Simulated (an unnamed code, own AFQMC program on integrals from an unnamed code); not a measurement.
# C2H4 (singlet): quantum Monte Carlo beside coupled cluster at scale of all distances = 1.135, 6-31G, part 2 of 2

unnamed code, Gaussian basis, and an in-house AFQMC program on its integrals; all values are calculated; 6-31G, frozen cores.

**14. CCSDT(Q) on UHF**

in.yaml reads:

```yaml
crystal:
  periodic: [false, false, false]
  atoms:
    - {symbol: C, position_ang: [0.000000, 0.000000, 0.750789]}
    - {symbol: C, position_ang: [0.000000, 0.000000, -0.750789]}
    - {symbol: H, position_ang: [0.000000, 1.047809, 1.397155]}
    - {symbol: H, position_ang: [0.000000, -1.047809, 1.397155]}
    - {symbol: H, position_ang: [0.000000, 1.047809, -1.397155]}
    - {symbol: H, position_ang: [0.000000, -1.047809, -1.397155]}
basis:
  gaussian: {orbitals: 6-31G}
magnetization: {spin_polarized: true, initial_magnetization: 0}
correlation: {method: ccsdt_q, electrons: outside_noble_gas}
```

Run with:

```console
> dft run in.yaml --threads 1 --pin off --events-out ev --progress --plain --max-ram 1382MiB
```

Standard output (excerpt; [...] marks lines left out):

```text
Functional definition: HF
  name "HF"
  cite "Fock, Z. Phys. 61, 126 (1930) doi:10.1007/BF01340294"
  parent pbe
[...]
628 factors; integrals over basis functions are off by at most 6.7e-8 eV
[...]
mean field -2120.59305078 eV, -77.9303572266 hartree, gradient 1.6e-6 eV, S^2 0.544257; 4 other end points of the search recorded, 0 dependent functions left out
determinant -2120.59305078 eV, -77.9303572266 hartree, with singles and doubles -2126.66394816 eV, -78.1534585904 hartree
determinant -2120.23728071 eV, -77.9172829177 hartree, with singles and doubles -2126.71316044 eV, -78.1552671084 hartree
2 core orbitals not correlated: weight in the atoms' cores, before any rotation towards them, 1.000 or more for the frozen orbitals, at most 0.000 for the correlated occupied ones
reference -2120.59305078 eV, -77.9303572266 hartree; 6, 6 occupied and 18, 18 virtual orbitals, 628 factors
second order -4.59979200 eV of doubles, -0.00000000 eV of singles
cycle   1  -5.14939274 eV  change   -5.5e-1 eV  update   9.7e-2
[...]
cycle  16  -6.34879242 eV  change    5.7e-7 eV  update   8.8e-7
perturbative correction -0.02044592 eV, -0.0007513736 hartree
Total energy: -2126.96228912 eV, -78.1644224182 hartree
```

It took 4.8 s on 1 thread of Arm Neoverse V2, shared host.

From the report: ⟨S²⟩ of the determinant 0.544 (pure singlet: 0.00); correlation -6.3692 eV; T1 0.088; largest double amplitude 0.28. The determinant is far from a pure spin state, so its energy mixes those of several spin states (harmless only where they are near-degenerate, as at dissociation).

**15. Phaseless AFQMC, CISD trial on UHF**

It reads the integrals that the CCSD(T) run on this determinant wrote.

Run with:

```console
> afqmc ham --method phaseless --trial cisd --walkers 180 --populations 1 --least-time 40 --time-step 0.005 --steps-per-block 50 --equilibration-blocks 28 --max-blocks 300 --target-error 0.00042 --factor-cut 1e-05 --start spin_pure --seed 1015 --release-times 0.24,0.51,0.99,1.62,2.4 --release-step 0.03 --release-every 4 --taylor-order 6
```

Standard output:

```text
orbitals 24  electrons 6 6  factors 170 of 382
reference energy -77.93035308 Eh
CCSD correlation -0.22361144 Eh in 12 cycles, weight of the determinant in the CISD state 0.7160
energy of the start -78.116632 Eh
 block  time / (1/Eh)  mean weight  energy / Eh
     1     0.250  1.0008  -78.130330
     2     0.500  0.9994  -78.141062
     3     0.750  1.0002  -78.150421
     4     1.000  1.0008  -78.152359
     5     1.250  1.0000  -78.159797
     6     1.500  0.9996  -78.163919
     7     1.750  1.0002  -78.163074
     8     2.000  0.9996  -78.162493
     9     2.250  1.0001  -78.164702
    10     2.500  0.9999  -78.155140
    17     4.250  0.9997  -78.171624
    25     6.250  0.9997  -78.160624
    33     8.250  1.0003  -78.160661
    41    10.250  0.9998  -78.155090
    49    12.250  0.9989  -78.165254
    57    14.250  0.9999  -78.160174
    65    16.250  1.0006  -78.162435
    73    18.250  1.0000  -78.157873
    81    20.250  1.0001  -78.162443
    89    22.250  1.0006  -78.156418
    97    24.250  1.0003  -78.168445
   105    26.250  1.0005  -78.156988
   113    28.250  0.9997  -78.160711
   121    30.250  1.0002  -78.164153
   129    32.250  1.0002  -78.161454
   137    34.250  1.0004  -78.171922
   145    36.250  0.9983  -78.166043
   153    38.250  1.0010  -78.163061
   161    40.250  1.0005  -78.176869
   169    42.250  1.0003  -78.170207
   177    44.250  1.0002  -78.165537
   185    46.250  1.0000  -78.166628
   193    48.250  1.0007  -78.168284
   201    50.250  0.9995  -78.169374
   209    52.250  1.0003  -78.164245
   217    54.250  1.0004  -78.156382
   225    56.250  1.0003  -78.159425
   233    58.250  0.9995  -78.168758
   241    60.250  1.0009  -78.156665
   249    62.250  0.9996  -78.165956
   257    64.250  1.0004  -78.171035
   265    66.250  1.0006  -78.162161
   273    68.250  0.9996  -78.161497
   281    70.250  1.0008  -78.157318
   289    72.250  1.0001  -78.165374
   297    74.250  0.9989  -78.161669
   305    76.250  0.9999  -78.166474
   313    78.250  0.9999  -78.157670
   321    80.250  0.9998  -78.158993
blocks merged  error / Eh  count
     1  0.000290  300
     2  0.000359  150
     4  0.000437  75
     8  0.000480  37
    16  0.000554  18
    32  0.000700  9
released: time / (1/Eh)  energy / Eh  error  mean overlap
  0.24  -78.163663  0.000437  1.0037
  0.51  -78.163458  0.000410  1.0058
  0.99  -78.164600  0.000502  1.0014
  1.62  -78.164748  0.000529  0.9977
  2.40  -78.164988  0.000640  0.9959
energy -78.163735 +/- 0.000554 Eh
```

Hardware: 1 thread of Arm Neoverse V2, shared host.

Energy -2126.9436 ± 0.0151 eV. Caveats: constraint bias not in the error. The error still grows with block length (0.0131 to 0.0190 eV), so the bar may be too small.

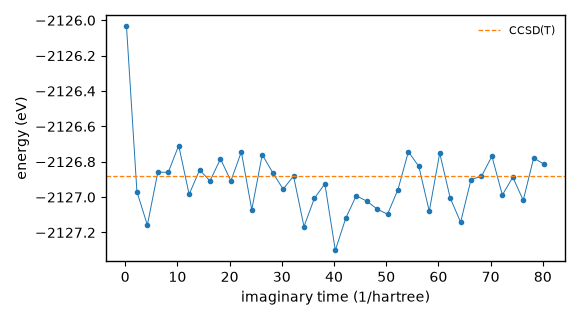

Block energies along the walk.

**16. Free-projection AFQMC, CID trial on UHF (settings varied)**

It reads the integrals that the CCSD(T) run on this determinant wrote.

Run with:

```console
> afqmc ham --method free --trial cid --walkers 100 --time-step 0.08 --max-blocks 60 --target-error 0.00084 --factor-cut 0.001 --seed 8299 --times 0.0,0.48,0.96,2.0,3.04,4.0 --taylor-order 10
```

Standard output:

```text
orbitals 24  electrons 6 6  factors 108 of 382
reference energy -77.93035308 Eh
CCSD correlation -0.22361638 Eh in 12 cycles, weight of the determinant in the CISD state 0.7161
repeat  energy at the last time / Eh  error
    10  -78.159748  0.002426
    20  -78.161370  0.001653
    30  -78.162031  0.001384
    40  -78.161760  0.001100
    50  -78.162141  0.001018
    60  -78.161720  0.000897
time / (1/Eh)  energy / Eh  error  mean overlap
  0.00  -78.154251  0.000364  1.2123
  0.48  -78.160150  0.000414  1.2190
  0.96  -78.161635  0.000486  1.2111
  2.00  -78.162143  0.000671  1.2588
  3.04  -78.163116  0.000916  1.2635
  4.00  -78.161720  0.000897  1.2769
energy -78.161720 +/- 0.000897 Eh
```

Energy -2126.8887 ± 0.0244 eV. Caveats: remainder of the start not in the error; start is not spin pure.

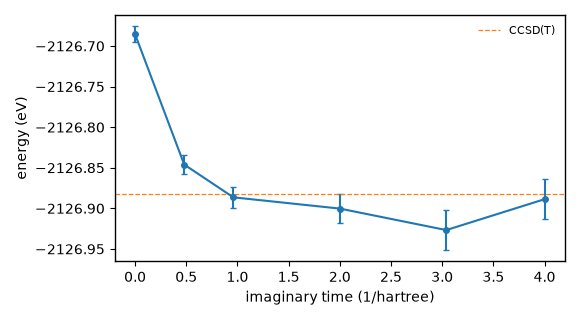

Energy against projection time, with error bars.

**17. AFQMC on the ladder**

On the RHF determinant, counted from CCSDT(Q) (a yardstick, not exact):

| level | energy (eV) | from CCSDT(Q) (kcal/mol) | statistical error (kcal/mol) |
| --- | --- | --- | --- |
| HF | -2120.2371 | +155.03 |  |
| MP2 | -2125.8561 | +25.45 |  |
| CCSD | -2126.7131 | +5.69 |  |
| CCSD(T) | -2126.9360 | +0.55 |  |
| CCSDT(Q) | -2126.9597 | 0.00 |  |
| Phaseless AFQMC, CISD trial, step 0.005, 180 walkers | -2126.9414 | +0.42 | 0.40 |
| Free-projection AFQMC, CID trial, step 0.08, 100 walkers | -2126.9812 | -0.50 | 0.45 |

On the UHF determinant, counted from CCSDT(Q) (a yardstick, not exact):

| level | energy (eV) | from CCSDT(Q) (kcal/mol) | statistical error (kcal/mol) |
| --- | --- | --- | --- |
| HF | -2120.5929 | +146.88 |  |
| MP2 | -2125.1926 | +40.81 |  |
| CCSD | -2126.6777 | +6.56 |  |
| CCSD(T) | -2126.8822 | +1.85 |  |
| CCSDT(Q) | -2126.9623 | 0.00 |  |
| Phaseless AFQMC, CISD trial, step 0.005, 180 walkers | -2126.9436 | +0.43 | 0.35 |
| Free-projection AFQMC, CID trial, step 0.08, 100 walkers | -2126.8887 | +1.70 | 0.56 |

The functionals' totals stand on their own zeros and serve differences with other points: PBE -2133.252 eV; r2SCAN -2134.617 eV; PBE0 -2133.250 eV; B3LYP -2136.237 eV; wB97M-V -2134.646 eV; B2PLYP -2132.511 eV.

**18. Results**

What follows sums up all 2 parts.

| quantity | value |
| --- | --- |
| CCSD(T) on RHF from CCSDT(Q) | +0.55 kcal/mol |
| Phaseless AFQMC, CISD trial on RHF from CCSDT(Q) | +0.42 ± 0.40 kcal/mol |
| CCSD(T) on UHF from CCSDT(Q) | +1.85 kcal/mol |
| Phaseless AFQMC, CISD trial on UHF from CCSDT(Q) | +0.43 ± 0.35 kcal/mol |

In words: On RHF the phaseless walk with the CISD trial lies +0.42 kcal/mol from CCSDT(Q), within three error bars. On UHF the phaseless walk with the CISD trial lies +0.43 kcal/mol from CCSDT(Q), within three error bars. Error bars are statistical and leave out the constraint, the time step and what remains of the start.
